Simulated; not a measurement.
# Diffusion barrier of Si in Si

Aim: the barrier when Si trades places with a neighbouring Si vacancy in Si, in a supercell of 32 host sites with charge +2. The ends are relaxed and joined by a climbing-image nudged elastic band.

Program: an electronic-structure code. Level of theory: DFT PBE, scalar-relativistic, plane waves, PAW. These are calculated values, not measurements.

## (1) The structure to begin with

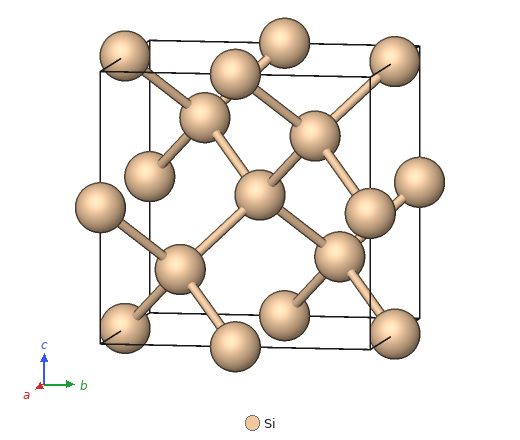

Start, viewed slightly off an axis; silicon light orange. The cell drawn here is the conventional one.

Structure file:

```
CELL_PARAMETERS angstrom
0.00000 2.72185 2.72185
2.72185 0.00000 2.72185
2.72185 2.72185 0.00000
ATOMIC_POSITIONS crystal
Si 0.75000 0.75000 0.75000
Si 0.50000 0.50000 0.50000
```

The structure comes from the Materials Project (structure only).

## (2) A first look at the start

input.yaml

```yaml
crystal:
  lattice:
    - [0.0, 2.72185119, 2.72185119]
    - [2.72185119, 0.0, 2.72185119]
    - [2.72185119, 2.72185119, 0.0]
  atoms:
    - { symbol: Si, position: [0.75, 0.75, 0.75] }
    - { symbol: Si, position: [0.5, 0.5, 0.5] }
basis:
  ecutwfc: 420
kpoints:
  mp_grid: { grid: [6, 6, 6] }
hamiltonian:
  xc: pbe
scf:
  occupations: { method: gaussian, width: 0.1 }
output:
  forces: true
  stress: true
  eigenvalues: true
```

On the command line:

```
> dft run input.yaml --threads 4 --pin off --max-ram 10240MiB --backend cpu --events-out ev --progress --plain --runs-dir out
```

What it wrote, shortened:

```text
Warning: RAYON_NUM_THREADS=4 ignored (pool sized by the plan → 4); use --threads N
[...]
Pseudopotentials: kind: paw
Pseudopotential: Si, paw, valence charge 4, recommended cutoff 420 eV (normal), Si.paw
Functional definition: PBE
[...]
Crystal: 2 atoms, lattice volume = 40.330 Å³
Basis set: ecut = 420 eV, 749 PW (Γ), exchange–correlation on 54×54×54 points (8 copies of the dense FFT grid, shifted against one another)
Bands: 8, of which v1, the nominal top of the filled ones, is band 4 counted from 1 (3 counted from 0)
Symmetry: 48 space group operations
Space group: Fd-3m (ITA 227), of the structure as read, at distance tolerance 3.4e-5 Å
k-points: 16 of 216
[...]
SCF iter   6: F=-1271.594045 eV  HF=-1271.594045 eV  |F-HF|=2.50e-12  |Δ(HF+E_count)|=   1.05e-9  Δρ=7.87e-8  dr2=1.43e-12  ethr=3.87e-12  ⟨swp⟩=1.0  Hψ=384  notcnv=0
[...]
SCF converged after 6 iterations
Free energy (F): -1271.594045 eV
[...]
E sigma→0 (E₀):  -1271.594045 eV
Fermi energy:    6.515569 eV
[...]
--- Forces (eV/Å), atoms counted from 1 ---
  atom   1  Si    -0.00000000    -0.00000000    -0.00000000
  atom   2  Si    -0.00000000     0.00000000    -0.00000000
[...]
--- Stress (GPa, compression-positive) ---
        1.405458      -0.000000      -0.000000
       -0.000000       1.405458       0.000000
        0.000000      -0.000000       1.405458
  P = ⅓ Tr σ = 1.4055 GPa (14.055 kbar)
--- Band table (eV; the first three rows and the last of 16) ---
  k-point 0: bands = ["-5.7515", "6.1624", "6.1624", "6.1624", "8.7170", "8.7170", "8.7170", "9.4446"]
[...]
```

Wall time 0.26 s (4 threads of AMD EPYC 7R43 (Zen 3), shared host); peak memory 0.31 GiB.

Read-out: pressure 1.4 GPa, largest force 0.00 eV/Å, gap on this mesh 0.72 eV. The gap decides the next run's mesh: 8×8×8 points and a smearing of 0.02 eV.

## (3) The relaxation

Changes to input.yaml since step 2:

```diff
@@ -11,3 +11,3 @@
 kpoints:
-  mp_grid: { grid: [6, 6, 6] }
+  mp_grid: { grid: [8, 8, 8] }
 hamiltonian:
@@ -15,3 +15,3 @@
 scf:
-  occupations: { method: gaussian, width: 0.1 }
+  occupations: { method: gaussian, width: 0.02 }
 output:
@@ -20 +20,10 @@
   eigenvalues: true
+  write_density: true
+  write_potential: true
+  elf: true
+  volumetric_format: npy
+relax:
+  adjacent_minimum: "off"
+  f_tol: 0.005
+  max_steps: 80
+  cell: { stress_tol: 0.05 }
```

On the command line:

```
> dft run input.yaml --threads 4 --pin off --max-ram 10240MiB --backend cpu --events-out ev --progress --plain --runs-dir out
```

What it wrote:

```text
Warning: RAYON_NUM_THREADS=4 ignored (pool sized by the plan → 4); use --threads N
Engine: dft, x86_64-unknown-linux-gnu
[... 3 set-up lines as earlier in the session ...]
  parameter kappa = 0.804
  parameter beta = 0.06672455060314922
  exchange = pbe_x(kappa = kappa, mu = beta*pi^2/3)
  correlation = pbe_c(beta = beta)
Crystal: 2 atoms, lattice volume = 40.330 Å³
Basis set: ecut = 420 eV, 749 PW (Γ), exchange–correlation on 54×54×54 points (8 copies of the dense FFT grid, shifted against one another)
Bands: 8, of which v1, the nominal top of the filled ones, is band 4 counted from 1 (3 counted from 0)
[... 2 set-up lines as earlier in the session ...]
k-points: 29 of 512
Non-local potential: Si, projectors of the file, l = 0: 2, l = 1: 2, l = 2: 2
PAW form: soft (Blöchl's): semilocal exchange-correlation on the pseudo side does not see the compensation charge
PAW one-centre angular grid: Si, 110 points (default); XC on 64 Gauss nodes
Initial density: superposition of atomic densities (neutral atoms: chi_scale 0, normalization atom), corrected by the library's trained network
Initial wavefunctions: pseudopotential atomic-orbital guess
Functional: x = pbe(κ = 0.804, μ = 0.2195149727645171), c = pbe(β = 0.06672455060314922)
SCF iter   1: F=—  HF=-1271.613621 eV  |F-HF|=—  |Δ(HF+E_count)|=         —  Δρ=1.14e-3  dr2=2.88e-4  ethr=1.77e-3  ⟨swp⟩=6.2  Hψ=2108  notcnv=0
preconditioner: auto → none  [insulator: Δε(μ)=0.625 eV  Ē_g=9.448 eV  σ=0.020 eV  W_gap=1.00  n_scr=8 (ndim 8)  ℏωp=16.5 eV  f_vac=0.000  D(μ)=0.00/eV (n_scr^D=0)  ε∞_Penn≈4.1]
SCF iter   2: F=—  HF=-1271.613992 eV  |F-HF|=—  |Δ(HF+E_count)|=   3.71e-4  Δρ=4.77e-4  dr2=4.71e-5  ethr=3.60e-6  ⟨swp⟩=2.1  Hψ=603  notcnv=0
SCF iter   3: F=—  HF=-1271.614035 eV  |F-HF|=—  |Δ(HF+E_count)|=   4.25e-5  Δρ=9.18e-5  dr2=2.16e-6  ethr=5.89e-7  ⟨swp⟩=2.1  Hψ=349  notcnv=0
SCF iter   4: F=—  HF=-1271.614036 eV  |F-HF|=—  |Δ(HF+E_count)|=   1.30e-6  Δρ=1.99e-5  dr2=1.20e-7  ethr=2.70e-8  ⟨swp⟩=2.0  Hψ=348  notcnv=0
iter 5 did not close the SCF: its close was put off for the readings that it lacked (scf_convergence_deferred on its scf_iter line)
SCF iter   5: F=-1271.614036 eV  HF=-1271.614036 eV  |F-HF|=8.10e-10  |Δ(HF+E_count)|=   2.67e-8  Δρ=2.52e-6  dr2=1.16e-9  ethr=1.50e-9  ⟨swp⟩=2.0  Hψ=348  notcnv=0
SCF iter   6: F=-1271.614036 eV  HF=-1271.614036 eV  |F-HF|=3.41e-12  |Δ(HF+E_count)|=   1.01e-9  Δρ=3.09e-7  dr2=2.41e-11  ethr=1.45e-11  ⟨swp⟩=4.2  Hψ=1062  notcnv=0
SCF 1 converged in 6 iterations: F = -1271.614036 eV  dr2 = 2.41e-11
relax step   1: F+E_penalty+E_count = -1271.61403627 eV  Δ(F+E_penalty+E_count) = +0.000e0 eV  max|allowed force component| = 2.313e-17 eV/Å  Δτ_max = 0.0000 Å  P = +1.343 GPa  Ω = 40.330 Å³  (6 SCF iters, dr2 threshold 1.00e-7 eV, accepted)
Crystal: 2 atoms, lattice volume = 40.778 Å³
Basis set: ecut = 420 eV, 821 PW (Γ), exchange–correlation on 54×54×54 points (8 copies of the dense FFT grid, shifted against one another)
Initial density: handed on by an earlier stage of this run
Initial wavefunctions: those handed on with the density
iter 1 solved again at ethr=2.76e-6 eV; its pass at ethr=3.10e-3 eV (dr2=2.21e-4 eV) is discarded
SCF iter   1: F=—  HF=-1271.616351 eV  |F-HF|=—  |Δ(HF+E_count)|=         —  Δρ=6.30e-4  dr2=2.28e-4  ethr=2.76e-6  ⟨swp⟩=2.7  Hψ=2163  notcnv=0
preconditioner: auto → none  [insulator: Δε(μ)=0.638 eV  Ē_g=9.393 eV  σ=0.020 eV  W_gap=1.00  n_scr=8 (ndim 8)  ℏωp=16.4 eV  f_vac=0.000  D(μ)=0.00/eV (n_scr^D=0)  ε∞_Penn≈4.1]
SCF iter   2: F=—  HF=-1271.616292 eV  |F-HF|=—  |Δ(HF+E_count)|=   5.85e-5  Δρ=2.52e-4  dr2=3.25e-5  ethr=2.76e-6  ⟨swp⟩=1.3  Hψ=254  notcnv=0
SCF iter   3: F=—  HF=-1271.616284 eV  |F-HF|=—  |Δ(HF+E_count)|=   8.61e-6  Δρ=2.76e-5  dr2=2.29e-7  ethr=4.06e-7  ⟨swp⟩=2.1  Hψ=348  notcnv=0
SCF iter   4: F=-1271.616284 eV  HF=-1271.616284 eV  |F-HF|=5.56e-9  |Δ(HF+E_count)|=   2.34e-7  Δρ=2.83e-6  dr2=2.47e-9  ethr=2.50e-9  ⟨swp⟩=9.0  Hψ=1680  notcnv=0
SCF 2 converged in 4 iterations: F = -1271.616284 eV  dr2 = 2.47e-9
relax step   2: F+E_penalty+E_count = -1271.61628412 eV  Δ(F+E_penalty+E_count) = -2.248e-3 eV  max|allowed force component| = 9.252e-17 eV/Å  Δτ_max = 0.0000 Å  P = +0.318 GPa  Ω = 40.778 Å³  energy of the carried Pulay correction = -6.220e-5 eV  (4 SCF iters, dr2 threshold 2.00e-7 eV, accepted)
Crystal: 2 atoms, lattice volume = 40.919 Å³
iter 1 solved again at ethr=2.67e-7 eV; its pass at ethr=3.10e-3 eV (dr2=2.14e-5 eV) is discarded
SCF iter   1: F=—  HF=-1271.616418 eV  |F-HF|=—  |Δ(HF+E_count)|=         —  Δρ=1.95e-4  dr2=2.21e-5  ethr=2.67e-7  ⟨swp⟩=2.2  Hψ=2114  notcnv=0
preconditioner: auto → none  [insulator: Δε(μ)=0.647 eV  Ē_g=9.377 eV  σ=0.020 eV  W_gap=1.00  n_scr=8 (ndim 8)  ℏωp=16.4 eV  f_vac=0.000  D(μ)=0.00/eV (n_scr^D=0)  ε∞_Penn≈4.1]
SCF iter   2: F=—  HF=-1271.616408 eV  |F-HF|=—  |Δ(HF+E_count)|=   9.73e-6  Δρ=7.88e-5  dr2=3.20e-6  ethr=2.67e-7  ⟨swp⟩=1.3  Hψ=254  notcnv=0
SCF iter   3: F=-1271.616408 eV  HF=-1271.616408 eV  |F-HF|=2.12e-8  |Δ(HF+E_count)|=   5.00e-7  Δρ=8.73e-6  dr2=2.27e-8  ethr=2.50e-9  ⟨swp⟩=6.4  Hψ=1360  notcnv=0
SCF 3 converged in 3 iterations: F = -1271.616408 eV  dr2 = 2.27e-8
relax step   3: F+E_penalty+E_count = -1271.61640766 eV  Δ(F+E_penalty+E_count) = -1.235e-4 eV  max|allowed force component| = 4.163e-17 eV/Å  Δτ_max = 0.0000 Å  P = +0.007 GPa  Ω = 40.919 Å³  energy of the carried Pulay correction = -8.164e-5 eV  (3 SCF iters, dr2 threshold 2.00e-7 eV, accepted)
Initial wavefunctions: pseudopotential atomic-orbital guess (no wavefunctions were taken with the density)
iter 1 solved again at ethr=1.03e-7 eV; its pass at ethr=3.10e-3 eV (dr2=8.23e-6 eV) is discarded
SCF iter   1: F=—  HF=-1271.616503 eV  |F-HF|=—  |Δ(HF+E_count)|=         —  Δρ=1.30e-5  dr2=2.64e-8  ethr=1.03e-7  ⟨swp⟩=3.0  Hψ=2827  notcnv=0
preconditioner: auto → none  [insulator: Δε(μ)=0.649 eV  Ē_g=9.378 eV  σ=0.020 eV  W_gap=1.00  n_scr=8 (ndim 8)  ℏωp=16.4 eV  f_vac=0.000  D(μ)=0.00/eV (n_scr^D=0)  ε∞_Penn≈4.1]
SCF iter   2: F=—  HF=-1271.616497 eV  |F-HF|=—  |Δ(HF+E_count)|=   6.02e-6  Δρ=6.67e-6  dr2=7.32e-9  ethr=3.30e-10  ⟨swp⟩=2.5  Hψ=354  notcnv=0
SCF iter   3: F=—  HF=-1271.616497 eV  |F-HF|=—  |Δ(HF+E_count)|=   4.26e-8  Δρ=4.47e-7  dr2=5.08e-11  ethr=9.15e-11  ⟨swp⟩=2.0  Hψ=347  notcnv=0
SCF iter   4: F=-1271.616497 eV  HF=-1271.616497 eV  |F-HF|=9.32e-12  |Δ(HF+E_count)|=  3.66e-11  Δρ=1.51e-7  dr2=3.59e-12  ethr=1.00e-12  ⟨swp⟩=5.9  Hψ=918  notcnv=0
SCF 4 converged in 4 iterations: F = -1271.616497 eV  dr2 = 3.59e-12
relax step   4: F+E_penalty+E_count = -1271.61649663 eV  Δ(F+E_penalty+E_count) = -8.897e-5 eV  max|allowed force component| = 2.313e-17 eV/Å  Δτ_max = 0.0000 Å  P = +0.012 GPa  Ω = 40.919 Å³  stress off target by 1.15e-2 GPa  SCF on the basis re-selected at this cell (its energy is not comparable with the rows above)  (4 SCF iters)
basis re-selected at this cell: Δ(F+E_penalty+E_count) = -8.897e-5 eV, ΔP = +0.004 GPa vs the last step (what re-selecting the basis moved, of the pressure what is left beyond the Pulay correction that the steps carried, after the strain that the cell walked since its last selection, with what the two solves' SCF thresholds leave and, on support functions, any second-order correction that the steps lacked; it is no measure of the basis error at this ecutwfc). This SCF's stress stands 1.15e-2 GPa from its target on what of the cell is left free (relax.cell.stress_tol is 5.00e-2 GPa) and its largest allowed force component is 2.31e-17 eV/Å (relax.f_tol is 5.00e-3 eV/Å): within both
SCF converged after 4 iterations
Free energy (F): -1271.616497 eV
Harris-Foulkes:  -1271.616497 eV  (|F-HF|=9.32e-12)
Internal energy: -1271.616497 eV  (E = F + TS)
E sigma→0 (E₀):  -1271.616497 eV
Fermi energy:    6.329239 eV
--- Per-component energies (eV) ---
  E_band       = 8.031160
  E_kinetic    = 80.156527
  E_local      = -56.161366  (includes V_loc(G=0)·N_el)
  E_nonlocal   = 51.743674
  E_hartree    = 15.187325
  E_xc         = -110.122673
  E_vxc        = -93.154806  (∫ρ·V_xc dr)
  E_paw        = -1025.533991  (= ΣΔE_a)
  E_vpaw       = -4.927528  (= ΣTr[D̂ρ^β])
  E_aug_tail   = 0.000013  (compensation charges beyond the density's cutoff)
  E_ewald      = -226.886004
  E_smearing   = -0.000000  (= −TS)
  E_closure    = 0.000000  (closes the sum)
  Σ components = -1271.616497   (vs F -1271.616497, Δ=0.00e0)
--- Forces (eV/Å), atoms counted from 1 ---
  atom   1  Si    -0.00000000    -0.00000000     0.00000000
  atom   2  Si     0.00000000    -0.00000000    -0.00000000
  max |Σ_I F_I| component: 2.54e-17 eV/Å
--- Stress (GPa, compression-positive) ---
        0.011542      -0.000000      -0.000000
       -0.000000       0.011542      -0.000000
       -0.000000      -0.000000       0.011542
  P = ⅓ Tr σ = 0.0115 GPa (0.115 kbar)
--- Band table (eV; the first three rows and the last of 29) ---
  k-point 0: bands = ["-5.8086", "6.0052", "6.0052", "6.0052", "8.5564", "8.5564", "8.5564", "9.1216"]
  k-point 1: bands = ["-5.6083", "4.4126", "5.7223", "5.7223", "8.4404", "8.9720", "8.9720", "10.5251"]
  k-point 2: bands = ["-5.0242", "2.1175", "5.2593", "5.2593", "7.9566", "9.4903", "9.4903", "12.7442"]
  k-point 28: bands = ["-1.5884", "-1.5884", "2.2449", "2.2449", "10.2743", "10.2743", "10.9285", "10.9285"]
--- Relaxed structure (3 steps of the walk, 3 accepted, 1 SCFs on fresh bases) ---
  F+E_penalty+E_count = -1271.61649663 eV   max|allowed force component| = 2.313e-17 eV/Å   (the final SCF, on the basis selected at the relaxed cell)
  cell:  # Å, volume = 40.9189 Å³
    - [-1.019074406579118e-34, 2.7350468777695607, 2.7350468777695607]
    - [2.7350468777695607, -2.547686016447795e-35, 2.7350468777695607]
    - [2.7350468777695607, 2.7350468777695607, 3.3119918213821335e-34]
  atoms:
    - { symbol: Si, position: [0.7499999999999999, 0.7499999999999999, 0.7499999999999999] }
    - { symbol: Si, position: [0.5, 0.5, 0.5] }
```

It took 1.1 s on 4 threads of AMD EPYC 7R43 (Zen 3), shared host; peak memory 0.35 GiB.

The steps of the relaxation:

| step | E - E(step 1) (eV/cell) | largest force component (eV/Å) | pressure (GPa) | volume (Å³) |
| --- | --- | --- | --- | --- |
| 1 | 0.0000 | 0.0000 | 1.34 | 40.33 |
| 2 | -0.0022 | 0.0000 | 0.32 | 40.78 |
| 3 | -0.0024 | 0.0000 | 0.01 | 40.92 |
| 4 | -0.0025 | 0.0000 | 0.01 | 40.92 |

Step 1 is the start. Step 4 repeats the geometry before it on a plane-wave basis chosen anew for that cell, so its energy need not be comparable with the rows above.

Lengths and angles in the start's conventional setting:

|  | before | after | change |
| --- | --- | --- | --- |
| a (Å) | 5.444 | 5.470 | +0.5 % |
| b (Å) | 5.444 | 5.470 | +0.5 % |
| c (Å) | 5.444 | 5.470 | +0.5 % |
| volume (Å³/atom) | 20.16 | 20.46 | +1.5 % |
| shortest distance (Å) | 2.357 | 2.369 | +0.5 % |
| space group (0.01 Å) | Fd-3m | Fd-3m | same |

The run keeps the 48 symmetry operations of the start, so it could not have lowered the symmetry.

The maps below are laid out on this run's own conventional cell (a, b, c = 5.470, 5.470, 5.470 Å).

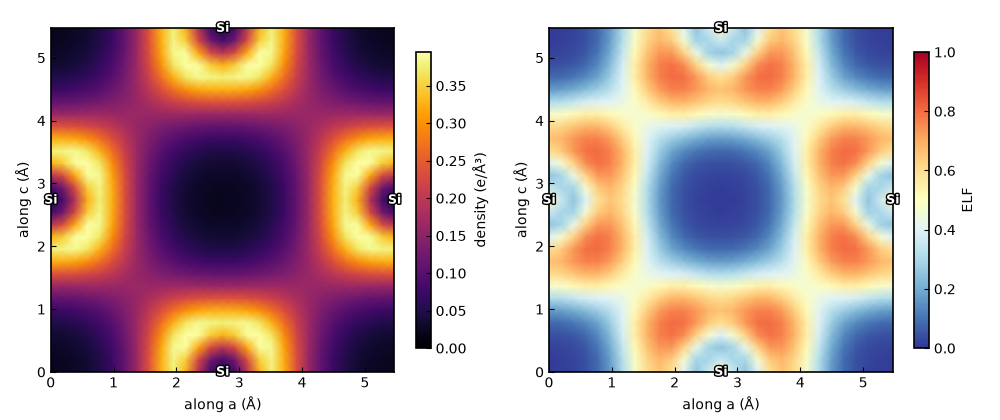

Density (left) and ELF (right) in a lattice plane of the grid's cell (edges 5.47 and 5.47 Å, at 0.000 of the third edge), which holds Si. Only atoms in the plane are labelled. Both are smooth fields of the valence electrons: close to the nuclei they are not physical.

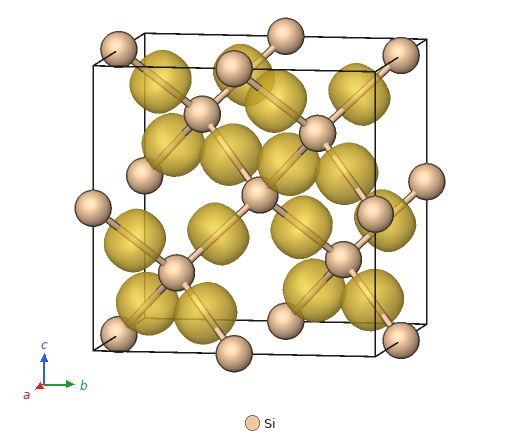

Surface of ELF = 0.85, drawn in one cell.

The highest ELF values outside the cores: 0.95 on the Si–Si line, 1.0 Å from Si.

## (4) Changed: mp_grid.shift [0.5, 0.5, 0.5]

input.yaml

```yaml
crystal:
  lattice:
    - [0.0, 2.7350468778, 2.7350468778]
    - [2.7350468778, 0.0, 2.7350468778]
    - [2.7350468778, 2.7350468778, 0.0]
  atoms:
    - { symbol: Si, position: [0.75, 0.75, 0.75] }
    - { symbol: Si, position: [0.5, 0.5, 0.5] }
basis:
  ecutwfc: 420
kpoints:
  mp_grid: { grid: [8, 8, 8], shift: [0.5, 0.5, 0.5] }
hamiltonian:
  xc: pbe
scf:
  occupations: { method: gaussian, width: 0.02 }
output:
  forces: true
  eigenvalues: true
  stress: true
```

On the command line:

```
> dft run input.yaml --threads 4 --pin off --max-ram 10240MiB --backend cpu --events-out ev --progress --plain --runs-dir out
```

What it wrote, shortened:

```text
Warning: crystal.symmetry: narrowed to the stabiliser of the k-point mesh — unitary ops 48 → 12; excluded 36 operations that carry a point of the 8×8×8 mesh (shift [0.5, 0.5, 0.5]) off the mesh (the run samples exactly the mesh kpoints.mp_grid names, as under crystal.symmetry.detect: [...]
Warning: RAYON_NUM_THREADS=4 ignored (pool sized by the plan → 4); use --threads N
[...]
[... 3 set-up lines as earlier in the session ...]
[...]
Crystal: 2 atoms, lattice volume = 40.919 Å³
[...]
SCF converged after 6 iterations
Free energy (F): -1271.620358 eV
[...]
E sigma→0 (E₀):  -1271.620358 eV
Fermi energy:    6.347090 eV
[...]
--- Forces (eV/Å), atoms counted from 1 ---
  atom   1  Si     0.00216827     0.00216827     0.00216827
  atom   2  Si    -0.00216827    -0.00216827    -0.00216827
[...]
--- Stress (GPa, compression-positive) ---
        0.007054      -0.027558      -0.027558
       -0.027558       0.007054      -0.027558
       -0.027558      -0.027558       0.007054
  P = ⅓ Tr σ = 0.0071 GPa (0.071 kbar)
--- Band table (eV; the first three rows and the last of 60) ---
  k-point 0: bands = ["-5.7597", "5.4712", "5.9209", "5.9209", "8.5932", "8.6767", "8.6767", "9.5283"]
[...]
```

Wall time 0.51 s (4 threads of AMD EPYC 7R43 (Zen 3), shared host); peak memory 0.36 GiB.

| run | ending | energy change | pressure (GPa) | gap (eV) | force (eV/Å) | cycles | time |
| --- | --- | --- | --- | --- | --- | --- | --- |
| step 3 | converged | 0 | 0.0 | 0.65 | 0.00 | - | 1.1 s |
| variant | converged | -1.9 meV/atom | 0.0 | 0.85 | 0.00 | 6 | 0.51 s |

Changing the k-point mesh moves the energy by -1.9 meV/atom, and the gap on the mesh goes from 0.65 to 0.85 eV. The energy is not variational in the mesh, so the sign tells nothing. A gap read on a mesh depends on which points the mesh holds, and a coarse mesh shifts the density too.

## (5) The defect cell, relaxed

The supercell's rows are -1 3 -1; -1 -1 -1; -1 -1 3 in vectors of the relaxed cell. Atom 1 is the Si that will move.

input.yaml

```yaml
crystal:
  lattice:
    - [5.4700937555, -5.4700937555, 5.4700937555]
    - [-5.4700937555, -5.4700937555, -5.4700937555]
    - [5.4700937555, 5.4700937555, -5.4700937555]
  atoms:
    - { symbol: Si, position: [0.5, 0.0, 0.75] }
    - { symbol: Si, position: [0.75, 0.0, 0.5] }
    - { symbol: Si, position: [0.75, 0.75, 0.75] }
    - { symbol: Si, position: [0.0, 0.0, 0.25] }
    - { symbol: Si, position: [0.0, 0.75, 0.5] }
    - { symbol: Si, position: [0.0, 0.5, 0.75] }
    - { symbol: Si, position: [0.25, 0.0, 0.0] }
    - { symbol: Si, position: [0.25, 0.75, 0.25] }
    - { symbol: Si, position: [0.25, 0.5, 0.5] }
    - { symbol: Si, position: [0.25, 0.25, 0.75] }
    - { symbol: Si, position: [0.5, 0.75, 0.0] }
    - { symbol: Si, position: [0.5, 0.5, 0.25] }
    - { symbol: Si, position: [0.5, 0.25, 0.5] }
    - { symbol: Si, position: [0.75, 0.5, 0.0] }
    - { symbol: Si, position: [0.75, 0.25, 0.25] }
    - { symbol: Si, position: [0.0, 0.25, 0.0] }
    - { symbol: Si, position: [0.75, 0.25, 0.5] }
    - { symbol: Si, position: [0.75, 0.0, 0.75] }
    - { symbol: Si, position: [0.0, 0.25, 0.25] }
    - { symbol: Si, position: [0.0, 0.0, 0.5] }
    - { symbol: Si, position: [0.0, 0.75, 0.75] }
    - { symbol: Si, position: [0.25, 0.25, 0.0] }
    - { symbol: Si, position: [0.25, 0.0, 0.25] }
    - { symbol: Si, position: [0.25, 0.75, 0.5] }
    - { symbol: Si, position: [0.25, 0.5, 0.75] }
    - { symbol: Si, position: [0.5, 0.0, 0.0] }
    - { symbol: Si, position: [0.5, 0.75, 0.25] }
    - { symbol: Si, position: [0.5, 0.5, 0.5] }
    - { symbol: Si, position: [0.75, 0.75, 0.0] }
    - { symbol: Si, position: [0.75, 0.5, 0.25] }
    - { symbol: Si, position: [0.0, 0.5, 0.0] }
total_charge: 2
basis:
  ecutwfc: 420
  xc_grid: 2
kpoints:
  mp_grid: { grid: [2, 2, 2], shift: [0.5, 0.5, 0.5] }
hamiltonian:
  xc: pbe
scf:
  occupations: { method: gaussian, width: 0.02 }
output:
  forces: true
  stress: false
  eigenvalues: true
  write_density: true
  write_potential: true
  elf: true
  volumetric_format: npy
relax:
  adjacent_minimum: "off"
  f_tol: 0.02
  max_steps: 60
```

On the command line:

```
> dft run input.yaml --threads 4 --pin off --max-ram 10240MiB --backend cpu --events-out ev --progress --plain --runs-dir out
```

What it wrote, shortened:

```text
Warning: RAYON_NUM_THREADS=4 ignored (pool sized by the plan → 4); use --threads N
[...]
[... 3 set-up lines as earlier in the session ...]
[...]
Crystal: 31 atoms, lattice volume = 654.703 Å³
Basis set: ecut = 420 eV, 12839 PW (Γ), exchange–correlation on 128×128×128 points (8 copies of the dense FFT grid, shifted against one another)
[...]
relax step   3: F+E_penalty+E_count = -19717.67642452 eV  Δ(F+E_penalty+E_count) = -1.004e-2 eV  max|allowed force component| = 2.658e-2 eV/Å  Δτ_max = 0.0303 Å  (5 SCF iters, accepted)
[...]
relax step   4: F+E_penalty+E_count = -19717.67804525 eV  Δ(F+E_penalty+E_count) = -1.621e-3 eV  max|allowed force component| = 1.325e-2 eV/Å  Δτ_max = 0.0147 Å  (5 SCF iters, accepted)
SCF converged after 5 iterations
Free energy (F): -19717.678045 eV
[...]
E sigma→0 (E₀):  -19717.678045 eV
Fermi energy:    5.300664 eV
[...]
```

(Continued in part 2 of 3.)
